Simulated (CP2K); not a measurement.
# AM1 run of CH3Br (bromomethane)

Aim: the vertical ionisation energy of CH3Br (bromomethane) at AM1, from 2 runs. 

Program for the calculation: CP2K 2026.2.

2 further runs of the same task are left out: 2 set aside as unsound or not needed.

**Measured values to compare with.**

From NIST CCCBDB, for the gas: dipole moment 1.81 D.

The results are compared with them further down.

### 1 The structure to begin with

CH3Br has 5 atoms, charge 0, and is taken as a singlet. SMILES: `CBr`. The coordinates come from a PBE0-D4/def2-TZVP relaxation.

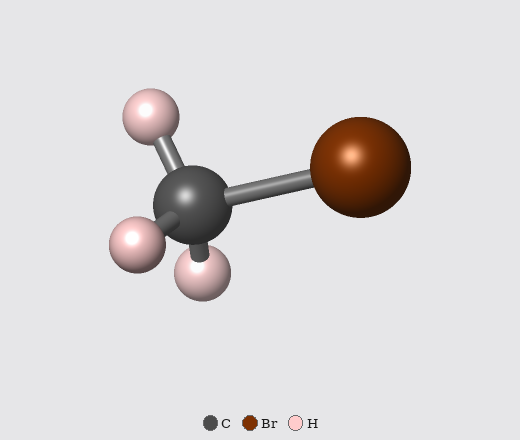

Viewed from a chosen angle; carbon dark grey, bromine brown, hydrogen pink.

### 2 The energy at AM1

Contents of qs.inp:

```
&FORCE_EVAL
    METHOD QUICKSTEP
    &DFT
        # Quickstep
        &QS
            METHOD AM1
            EPS_DEFAULT 1.0E-10
            &SE
                &COULOMB
                    CUTOFF [angstrom] 50
                    RC_RANGE [angstrom] 0
                &END
                &EXCHANGE
                    CUTOFF [angstrom] 50
                    RC_RANGE [angstrom] 0
                &END
            &END
        &END
        &POISSON
            PERIODIC NONE
            POISSON_SOLVER ANALYTIC
        &END
        # SCF settings
        &SCF
            SCF_GUESS ATOMIC
            EPS_SCF 1.0E-06
            MAX_SCF 150
            ADDED_MOS 2
            &DIAGONALIZATION
                ALGORITHM STANDARD
            &END
            &MIXING
                METHOD DIRECT_P_MIXING
                ALPHA 0.4
            &END
        &END
        &PRINT
            &MOMENTS
                PERIODIC F
                REFERENCE COM
                MAX_MOMENT 1
            &END
            &MO ON
                ENERGIES T
                OCCUPATION_NUMBERS T
                NDIGITS 6
                &EACH
                    QS_SCF 0
                &END
                ADD_LAST NUMERIC
            &END
            &HIRSHFELD OFF
            &END
        &END
    &END
    &SUBSYS
        # box in angstrom
        &CELL
            ABC 9.9 10.1 9.8
            PERIODIC NONE
        &END
        &COORD
            C      4.795650     5.268950     4.916000
            Br     5.903050     3.980950     3.994400
            H      5.418450     6.119050     5.178900
            H      4.395650     4.791250     5.805600
            H      3.996950     5.566550     4.243100
        &END
    &END
&END

&GLOBAL
    PROJECT_NAME qs
    RUN_TYPE ENERGY
    PRINT_LEVEL MEDIUM
&END
```

Run with:

```sh
$ OMP_NUM_THREADS=1 cp2k.psmp -i qs.inp -o qs.out
```

Log:

```text
CP2K| version string:                                       CP2K version 2026.2
[...]
 GLOBAL| Method name                                                        CP2K
[...]
 GLOBAL| Run type                                                         ENERGY
[...]
                             - Atoms:                                          5
[...]
                             - Spherical basis functions:                     11
[...]
 Number of electrons:                                                         14
[...]
     1 P_Mix/Diag. 0.40E+00    0.0     0.64782467       -16.6255508857 -1.66E+01
[...]
    14 DIIS/Diag.  0.21E-06    0.0     0.00000036       -19.2162514058 -9.02E-12
  *** SCF run converged in    14 steps ***
  Core-core repulsion energy [eV]:                            440.73525700875302
  Core Hamiltonian energy [eV]:                              -843.85258130400541
  Two-electron integral energy [eV]:                         -239.56693798659782
  Electronic energy [eV]:                                    -963.63605029730422
  Total energy [eV]:                                         -522.90079328855131
  Atomic reference energy [eV]:                               522.66740038204568
  Heat of formation [kcal/mol]:                                -5.38216871052726
[...]
 SE_DIPOLE| Moment [Debye]          0.87624406      -1.01922422      -0.72936426
 SE_DIPOLE| Derivative [a.u.]       0.00000000       0.00000000       0.00000000
 ENERGY| Total FORCE_EVAL ( QS ) energy [hartree]            -19.216251405845494
[...]
```

Wall time 0.48 s (1 thread of Arm Neoverse N1, shared host); peak memory 0.14 GiB.

### 3 The doublet cation, same level

Contents of run.inp:

```
&GLOBAL
 PROJECT_NAME run
 RUN_TYPE ENERGY
 PRINT_LEVEL MEDIUM
&END

&FORCE_EVAL
 METHOD Quickstep
 &DFT
  CHARGE 1
  MULTIPLICITY 2
  LSD T
  &QS
   METHOD AM1
   EPS_DEFAULT 1.0E-10
   &SE
    &COULOMB
     CUTOFF [angstrom] 50
     RC_RANGE [angstrom] 0
    &END
    &EXCHANGE
     CUTOFF [angstrom] 50
     RC_RANGE [angstrom] 0
    &END
   &END
  &END
  &POISSON
   PERIODIC NONE
   POISSON_SOLVER ANALYTIC
  &END
  &SCF
   SCF_GUESS ATOMIC
   EPS_SCF 1.0E-06
   MAX_SCF 80
   ADDED_MOS 8
   &DIAGONALIZATION
    ALGORITHM STANDARD
   &END
   &MIXING
    METHOD DIRECT_P_MIXING
    ALPHA 0.4
   &END
  &END
  &PRINT
   &MOMENTS
    PERIODIC F
    REFERENCE COM
    MAX_MOMENT 1
   &END
   &MO ON
    ENERGIES T
    OCCUPATION_NUMBERS T
    NDIGITS 6
    &EACH
     QS_SCF 0
    &END
    ADD_LAST NUMERIC
   &END
   &HIRSHFELD OFF
   &END
  &END
 &END
 &SUBSYS
  # vacuum box
  &CELL
   ABC 9.9 10.1 9.8
   PERIODIC NONE
  &END
  &COORD
   C      4.795650     5.268950     4.916000
   Br     5.903050     3.980950     3.994400
   H      5.418450     6.119050     5.178900
   H      4.395650     4.791250     5.805600
   H      3.996950     5.566550     4.243100
  &END
 &END
&END
```

Run with:

```sh
$ OMP_NUM_THREADS=1 cp2k.psmp run.inp > run.out
```

Log:

```text
CP2K| version string:                                       CP2K version 2026.2
[...]
 GLOBAL| Method name                                                        CP2K
[...]
 GLOBAL| Run type                                                         ENERGY
[...]
 *** WARNING in qs_environment.F:2191 :: More ADDED_MOs requested for beta ***
 *** spin than available.                                                  ***
 *** WARNING in qs_environment.F:2210 :: More added MOs requested than     ***
 *** available. The full set of unoccupied MOs will be used. Use           ***
 *** 'ADDED_MOS -1' to always use all available MOs and to get rid of this ***
[...]
                             - Atoms:                                          5
[...]
                             - Spherical basis functions:                     11
[...]
 Number of electrons:                                                          7
[...]
     1 P_Mix/Diag. 0.40E+00    0.0     0.31940882       -16.1125355023 -1.61E+01
[...]
    19 DIIS/Diag.  0.34E-06    0.0     0.00000083       -18.8303222313 -2.12E-11
  *** SCF run converged in    19 steps ***
  Core-core repulsion energy [eV]:                            440.73525700875302
  Core Hamiltonian energy [eV]:                              -786.63887128540898
  Two-electron integral energy [eV]:                         -332.99102420176973
  Electronic energy [eV]:                                    -953.13438338629396
  Total energy [eV]:                                         -512.39912637754082
  Atomic reference energy [eV]:                               522.66740038204568
  Heat of formation [kcal/mol]:                               236.79204259291845
[...]
 SE_DIPOLE| Moment [Debye]          1.53922072      -1.84994901      -1.40423929
 SE_DIPOLE| Derivative [a.u.]       0.00000000       0.00000000       0.00000000
 ENERGY| Total FORCE_EVAL ( QS ) energy [hartree]            -18.830322231262915
[...]
```

Run time: 0.5 s. Hardware: 1 thread of Arm Neoverse N1, shared host; peak memory 0.14 GiB.

### 4 Results

Level: AM1.

```
                                          quantity           value
                       singlet CH3Br: total energy    -19.21625 Eh
                      singlet CH3Br: dipole moment          1.53 D
                        singlet CH3Br: HOMO energy       -10.83 eV
                        singlet CH3Br: LUMO energy         0.79 eV
                      singlet CH3Br: HOMO–LUMO gap        11.62 eV
                  singlet CH3Br: heat of formation   -5.4 kcal/mol
                      doublet cation: total energy    -18.83032 Eh
doublet cation: HOMO energy (highest over α and β)       -18.55 eV
 doublet cation: LUMO energy (lowest over α and β)       -10.15 eV
                 doublet cation: heat of formation  236.8 kcal/mol
vertical ionisation energy (to the doublet cation)       10.502 eV
```

What this shows: Removing an electron at fixed nuclei costs 10.50 eV (1013 kJ/mol). Experiment gives 1.81 D for the dipole moment (NIST CCCBDB), so the computed value is 0.28 D (16 %) too low.
